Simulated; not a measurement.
# C₂H₃ClOSi: a spread of methods and bases

How do the results and run time of C₂H₃ClOSi respond when the settings are drawn wide?

The runs use an electronic-structure code, Gaussian basis; the settings change from run to run.

**1. The molecule**

The geometry comes from an earlier relaxation with PBE0-D4 in a triple-zeta def2 set; it is a stationary point, not always the lowest conformer.

SMILES `ClC1=CO[SiH2]1`, 8 atoms, charge 0, spin multiplicity 1.

Atoms are counted from 1 here; the program's logs count them from 0.

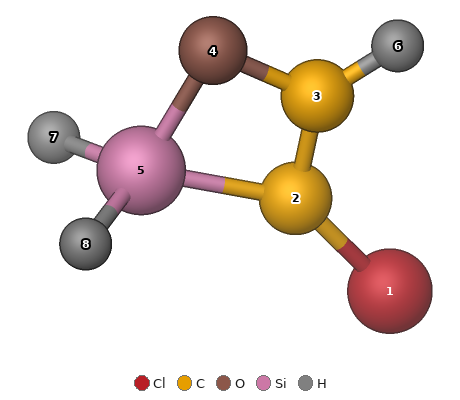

The geometry (chlorine red, carbon amber, oxygen brown, silicon pink, hydrogen grey); atoms are numbered from 1 in the order of the file.

Coordinates:

```xyz
8
C2H3ClOSi
Cl   -0.6696    1.2081    2.2093
C    -0.1628    0.4049    0.8032
C     1.0026   -0.2073    0.5389
O     0.9701   -0.7265   -0.7434
Si   -0.6161   -0.1105   -0.9059
H     1.9074   -0.3554    1.1203
H    -1.6202   -1.1803   -1.1047
H    -0.7194    0.9099   -1.9737
```

**2. wB97X/def2-SVPD**

in.yaml reads:

```yaml
crystal:
  periodic: [false, false, false]
  atoms:
    - {symbol: Cl, position_ang: [-0.669561, 1.208132, 2.209337]}
    - {symbol: C, position_ang: [-0.162781, 0.404857, 0.803213]}
    - {symbol: C, position_ang: [1.002602, -0.207336, 0.538880]}
    - {symbol: O, position_ang: [0.970110, -0.726459, -0.743401]}
    - {symbol: Si, position_ang: [-0.616112, -0.110514, -0.905880]}
    - {symbol: H, position_ang: [1.907378, -0.355397, 1.120350]}
    - {symbol: H, position_ang: [-1.620184, -1.180306, -1.104722]}
    - {symbol: H, position_ang: [-0.719352, 0.909922, -1.973678]}
basis:
  gaussian: {orbitals: def2-SVPD}
hamiltonian: {xc: {name: wB97X}}
output: {forces: true}
```

Run with:

```
dft run in.yaml --threads 2 --pin off --events-out ev --progress --plain --max-ram 4352MiB
```

The log of the run:

```text
Functional definition: wB97X
  name "wB97X"
  cite "Chai & Head-Gordon, J. Chem. Phys. 128, 084106 (2008) doi:10.1063/1.2834918"
  cite "Becke, J. Chem. Phys. 107, 8554 (1997) doi:10.1063/1.475007"
  parameter omega = 0.3/bohr
  parameter cx = 0.157706
  parameter cx1 = 0.726479
  parameter cx2 = 1.04760
  parameter cx3 = -5.70635
  parameter cx4 = 13.2794
  parameter css1 = -4.33879
  parameter css2 = 18.2308
  parameter css3 = -31.7430
  parameter css4 = 17.2901
  parameter cos1 = 2.37031
  parameter cos2 = -11.3995
  parameter cos3 = 6.58405
  parameter cos4 = -3.78132
  # The coefficients of nought are those of the uniform gas.
  exchange = spin_sum(e_x_unif_sr(omega)*poly(b97_u_x, 1 - cx, cx1, cx2, cx3, cx4)) + cx*exact_x_sr(omega)
      + exact_x_lr(omega)
  correlation = spin_sum(e_c_pw_same_spin*poly(b97_u_same, 1, css1, css2, css3, css4))
      + integral(e_c_pw_opposite_spin*poly(b97_u_opposite, 1, cos1, cos2, cos3, cos4))
1228 factors; their error is unknown
475 factors; integrals over basis functions are off by at most 1.8e-5 eV
mean field evaluation 1: about -24555.5713 eV, gradient 4.0e1 eV
mean field evaluation 2: about -24555.0354 eV, gradient 4.6e1 eV
mean field evaluation 4: about -24558.7814 eV, gradient 2.2e0 eV
mean field evaluation 8: about -24558.7965 eV, gradient 5.0e-2 eV
mean field evaluation 16: about -24558.8623 eV, gradient 5.2e-5 eV
mean field -24558.86227473 eV, -902.5215420017 hartree, gradient 1.5e-5 eV, S^2 0.000000; 0 other end points of the search recorded, 0 dependent functions left out
the calculation of the forces begins
reference -24558.86223299 eV, -902.5215404675 hartree; 27, 27 occupied and 111, 111 virtual orbitals, 1228 factors
Total energy: -24558.86223299 eV, -902.5215404675 hartree
Atom 0 at    -0.669561     1.208132     2.209337 Å, force    -0.114631     0.188104     0.333930 eV/Å
Atom 1 at    -0.162781     0.404857     0.803213 Å, force    -0.009018    -0.076854    -0.192804 eV/Å
Atom 2 at     1.002602    -0.207336     0.538880 Å, force     0.171177    -0.117613    -0.107740 eV/Å
Atom 3 at     0.970110    -0.726459    -0.743401 Å, force     0.567739    -0.173187     0.173954 eV/Å
Atom 4 at    -0.616112    -0.110514    -0.905880 Å, force    -0.832089     0.211486    -0.355774 eV/Å
Atom 5 at     1.907378    -0.355397     1.120350 Å, force     0.234291    -0.028260     0.175165 eV/Å
Atom 6 at    -1.620184    -1.180306    -1.104722 Å, force    -0.029181    -0.049560     0.006656 eV/Å
Atom 7 at    -0.719352     0.909922    -1.973678 Å, force     0.011712     0.045884    -0.033388 eV/Å
Dipole moment:    -0.090571    -0.020751    -0.143568 e Å
```

It took 10 s on 2 threads of Arm Neoverse V1, shared host.

Largest force 0.929 eV/Å, dipole 0.82 D.

**3. BHLYP/def2-mTZVPP**

Set apart from the defaults: D3(BJ) with three-body dispersion, the search for lower states set to light.

in.yaml: that of step 2 with these lines changed.

```diff
@@ -12,4 +12,4 @@
 basis:
-  gaussian: {orbitals: def2-SVPD}
-hamiltonian: {xc: {name: wB97X}}
-output: {forces: true}
+  gaussian: {orbitals: def2-mTZVPP}
+hamiltonian: {xc: {name: BHLYP}, dispersion: d3bjatm}
+scf: {lower_state_search: light}
```

The command is unchanged.

The log of the run:

```text
Functional definition: BHLYP
  name "BHLYP"
  cite "Becke, J. Chem. Phys. 98, 1372 (1993) doi:10.1063/1.464304"
  cite "Becke, Phys. Rev. A 38, 3098 (1988) doi:10.1103/PhysRevA.38.3098"
  cite "Lee, Yang & Parr, Phys. Rev. B 37, 785 (1988) doi:10.1103/PhysRevB.37.785"
  parameter a = 0.5
  exchange = (1 - a)*b88_x + a*exact_x
  correlation = lyp_c
1350 factors; their error is unknown
mean field evaluation 1: about -24564.2595 eV, gradient 4.6e1 eV
mean field evaluation 2: about -24563.1364 eV, gradient 5.3e1 eV
mean field evaluation 4: about -24568.4089 eV, gradient 3.7e0 eV
mean field evaluation 8: about -24568.4384 eV, gradient 5.2e-2 eV
mean field evaluation 16: about -24568.7053 eV, gradient 6.4e-5 eV
mean field -24568.70527753 eV, -902.8832656827 hartree, gradient 6.4e-5 eV, S^2 0.000000; 0 other end points of the search recorded, 0 dependent functions left out
reference -24568.70545445 eV, -902.8832721844 hartree; 27, 27 occupied and 104, 104 virtual orbitals, 1350 factors
Total energy: -24568.99376738 eV, -902.8938674890 hartree
```

It took 2.5 s on 2 threads of Arm Neoverse V1, shared host.

**4. HSE06/x2c-TZVPPall**

Options: multiplicity 3.

in.yaml: that of step 3 with these lines changed.

```diff
@@ -12,4 +12,5 @@
 basis:
-  gaussian: {orbitals: def2-mTZVPP}
-hamiltonian: {xc: {name: BHLYP}, dispersion: d3bjatm}
-scf: {lower_state_search: light}
+  gaussian: {orbitals: x2c-TZVPPall}
+magnetization: {spin_polarized: true, initial_magnetization: 2}
+hamiltonian: {xc: {name: HSE06}}
+output: {forces: true}
```

Same command.

The log of the run:

```text
Functional definition: HSE06
  name "HSE06"
  cite "Heyd, Scuseria & Ernzerhof, J. Chem. Phys. 118, 8207 (2003) doi:10.1063/1.1564060"
  cite "Krukau, Vydrov, Izmaylov & Scuseria, J. Chem. Phys. 125, 224106 (2006) doi:10.1063/1.2404663"
  cite "Heyd & Scuseria, J. Chem. Phys. 120, 7274 (2004) doi:10.1063/1.1668634"
  cite "Ernzerhof & Perdew, J. Chem. Phys. 109, 3313 (1998) doi:10.1063/1.476928"
  cite "Perdew, Burke & Ernzerhof, Phys. Rev. Lett. 77, 3865 (1996) doi:10.1103/PhysRevLett.77.3865"
  parent pbe
  parameter a = 0.25
  parameter omega = 0.11/bohr
  # The whole range is PBE's own exchange, as in plane waves. The composition of these papers is wPBEh.
  exchange = pbe_x - a*pbe_x_sr(omega) + a*exact_x_sr(omega)
  correlation = pbe_c
1294 factors; their error is unknown
94 factors; integrals over basis functions are off by at most 4.2e-7 eV
mean field evaluation 1: about -24600.2193 eV, gradient 5.0e1 eV
mean field evaluation 2: about -24558.4574 eV, gradient 1.0e2 eV
mean field evaluation 4: about -24611.8591 eV, gradient 1.5e1 eV
mean field evaluation 8: about -24612.7401 eV, gradient 1.0e-1 eV
mean field evaluation 16: about -24612.7892 eV, gradient 3.4e-4 eV
mean field -24612.78919982 eV, -904.5033199456 hartree, gradient 7.4e-5 eV, S^2 2.009849; 1 other end points of the search recorded, 0 dependent functions left out
the calculation of the forces begins
reference -24612.78923752 eV, -904.5033213310 hartree; 28, 26 occupied and 191, 193 virtual orbitals, 1294 factors
Total energy: -24612.78923752 eV, -904.5033213310 hartree
Relativity: scalar
Atom 0 at    -0.669561     1.208132     2.209337 Å, force     0.467812    -0.532417    -0.795700 eV/Å
Atom 1 at    -0.162781     0.404857     0.803213 Å, force    -7.176373     3.318566     0.543205 eV/Å
Atom 2 at     1.002602    -0.207336     0.538880 Å, force     8.726588    -3.702344     0.141648 eV/Å
Atom 3 at     0.970110    -0.726459    -0.743401 Å, force    -0.902158     0.690919     0.726835 eV/Å
Atom 4 at    -0.616112    -0.110514    -0.905880 Å, force    -0.726038     0.247387    -0.159129 eV/Å
Atom 5 at     1.907378    -0.355397     1.120350 Å, force    -0.183975     0.010030    -0.166586 eV/Å
Atom 6 at    -1.620184    -1.180306    -1.104722 Å, force    -0.111803    -0.037089    -0.136314 eV/Å
Atom 7 at    -0.719352     0.909922    -1.973678 Å, force    -0.094054     0.004950    -0.153959 eV/Å
Dipole moment:    -0.194622     0.063372    -0.049241 e Å
```

It took 15 s on 2 threads of Arm Neoverse V1, shared host; peak memory 0.77 GiB.

Largest force 9.481 eV/Å, dipole 1.01 D, ⟨S²⟩ 2.010.

**5. rPW86-PBE/def2-TZVP**

This run has unrestricted orbitals, D3(BJ) with three-body dispersion.

in.yaml: that of step 4 with these lines changed.

```diff
@@ -12,5 +12,4 @@
 basis:
-  gaussian: {orbitals: x2c-TZVPPall}
-magnetization: {spin_polarized: true, initial_magnetization: 2}
-hamiltonian: {xc: {name: HSE06}}
-output: {forces: true}
+  gaussian: {orbitals: def2-TZVP}
+magnetization: {spin_polarized: true, initial_magnetization: 0}
+hamiltonian: {xc: {name: rPW86-PBE}, dispersion: d3bjatm}
```

The command is unchanged.

The log of the run:

```text
Functional definition: rPW86-PBE
  name "rPW86-PBE"
  cite "Murray, Lee & Langreth, J. Chem. Theory Comput. 5, 2754 (2009) doi:10.1021/ct900365q"
  cite "Perdew, Burke & Ernzerhof, Phys. Rev. Lett. 77, 3865 (1996) doi:10.1103/PhysRevLett.77.3865"
  parent pbe
  exchange = rpw86_x
  correlation = pbe_c
1151 factors; their error is unknown
mean field evaluation 1: about -24585.9319 eV, gradient 5.4e1 eV
mean field evaluation 2: about -24495.4892 eV, gradient 1.3e2 eV
mean field evaluation 4: about -24595.2458 eV, gradient 2.9e1 eV
mean field evaluation 8: about -24598.5790 eV, gradient 2.9e-1 eV
mean field evaluation 16: about -24598.5572 eV, gradient 1.0e-4 eV
mean field -24598.55723966 eV, -903.9803050565 hartree, gradient 1.2e-5 eV, S^2 0.000000; 0 other end points of the search recorded, 0 dependent functions left out
reference -24598.55734795 eV, -903.9803090362 hartree; 27, 27 occupied and 158, 158 virtual orbitals, 1151 factors
Total energy: -24598.75216801 eV, -903.9874685412 hartree
```

Wall time 12 s (2 threads of Arm Neoverse V1, shared host).

⟨S²⟩ 0.000.

**6. B97M-V/x2c-TZVPPall**

Set apart from the defaults: atoms shaken by 0.08 Å, finite nuclei.

in.yaml reads:

```yaml
crystal:
  periodic: [false, false, false]
  atoms:
    - {symbol: Cl, position_ang: [-0.724593, 1.332710, 2.253598]}
    - {symbol: C, position_ang: [-0.236339, 0.473538, 0.934671]}
    - {symbol: C, position_ang: [0.917666, -0.153047, 0.550140]}
    - {symbol: O, position_ang: [0.805239, -0.628451, -0.675937]}
    - {symbol: Si, position_ang: [-0.603985, -0.148131, -0.841850]}
    - {symbol: H, position_ang: [1.761352, -0.392394, 1.205006]}
    - {symbol: H, position_ang: [-1.719033, -1.116393, -1.044453]}
    - {symbol: H, position_ang: [-0.776234, 0.954409, -1.967972]}
basis:
  gaussian: {orbitals: x2c-TZVPPall, nuclear_model: gaussian}
hamiltonian: {xc: {name: B97M-V}}
output: {forces: true}
```

Launched as before.

The log of the run:

```text
Functional definition: B97M-V
  name "B97M-V"
  cite "Mardirossian & Head-Gordon, J. Chem. Phys. 142, 074111 (2015) doi:10.1063/1.4907719"
  cite "Becke, J. Chem. Phys. 107, 8554 (1997) doi:10.1063/1.475007"
  cite "Vydrov & Van Voorhis, J. Chem. Phys. 133, 244103 (2010) doi:10.1063/1.3521275"
  # Of w^i u^j: cxij and so on, Table III.
  parameter cx00 = 1.000
  parameter cx01 = 1.308
  parameter cx02 = 1.901
  parameter cx10 = 0.416
  parameter cx11 = 3.070
  parameter css00 = 1.000
  parameter css02 = -1.855
  parameter css10 = -5.668
  parameter css32 = -20.497
  parameter css42 = -20.364
  parameter cos00 = 1.000
  parameter cos01 = 1.573
  parameter cos03 = -6.298
  parameter cos10 = 2.535
  parameter cos32 = -6.427
  parameter b = 6.0
  parameter c = 0.01
  gx(w, u) = cx00 + cx01*u + cx02*u^2 + (cx10 + cx11*u)*w
  gss(w, u) = css00 + css02*u^2 + css10*w + (css32*w^3 + css42*w^4)*u^2
  gos(w, u) = cos00 + cos01*u + cos03*u^3 + cos10*w + cos32*w^3*u^2
  exchange = spin_sum(e_x_unif_s*gx(b97_w, b97_u_x))
  correlation = spin_sum(e_c_pw_mod_same_spin*gss(b97_w, b97_u_same))
      + integral(e_c_pw_mod_opposite_spin*gos(b97_w_opposite, b97_u_opposite)) + vv10(b, c)
1287 factors; their error is unknown
mean field evaluation 1: about -24612.8867 eV, gradient 6.5e1 eV
mean field evaluation 2: about -24590.6723 eV, gradient 1.2e2 eV
mean field evaluation 4: about -24620.9189 eV, gradient 1.9e1 eV
mean field evaluation 8: about -24621.7375 eV, gradient 2.9e-1 eV
mean field evaluation 16: about -24621.7127 eV, gradient 4.2e-4 eV
mean field -24621.71272886 eV, -904.8312535892 hartree, gradient 5.6e-5 eV, S^2 0.000000; 0 other end points of the search recorded, 0 dependent functions left out
the calculation of the forces begins
reference -24621.71278531 eV, -904.8312556636 hartree; 27, 27 occupied and 192, 192 virtual orbitals, 1287 factors
Total energy: -24621.71278531 eV, -904.8312556636 hartree
Relativity: scalar
Atom 0 at    -0.724593     1.332710     2.253598 Å, force    -0.080972     0.322679     0.910041 eV/Å
Atom 1 at    -0.236339     0.473538     0.934671 Å, force     0.794718    -1.429028    -3.289474 eV/Å
Atom 2 at     0.917666    -0.153047     0.550140 Å, force    -0.215424     1.575151     5.235497 eV/Å
Atom 3 at     0.805239    -0.628451    -0.675937 Å, force     7.031378    -3.861710    -1.844176 eV/Å
Atom 4 at    -0.603985    -0.148131    -0.841850 Å, force    -8.278947     4.497053    -1.149353 eV/Å
Atom 5 at     1.761352    -0.392394     1.205006 Å, force     0.107943     0.057630    -0.820629 eV/Å
Atom 6 at    -1.719033    -1.116393    -1.044453 Å, force     0.400041    -0.130711     0.049224 eV/Å
Atom 7 at    -0.776234     0.954409    -1.967972 Å, force     0.241264    -1.031064     0.908870 eV/Å
Dipole moment:     0.086308    -0.145981    -0.022156 e Å
```

It took 17 s on 2 threads of Arm Neoverse V1, shared host.

Largest force 9.491 eV/Å, dipole 0.82 D.

[end of part 1 of 2]
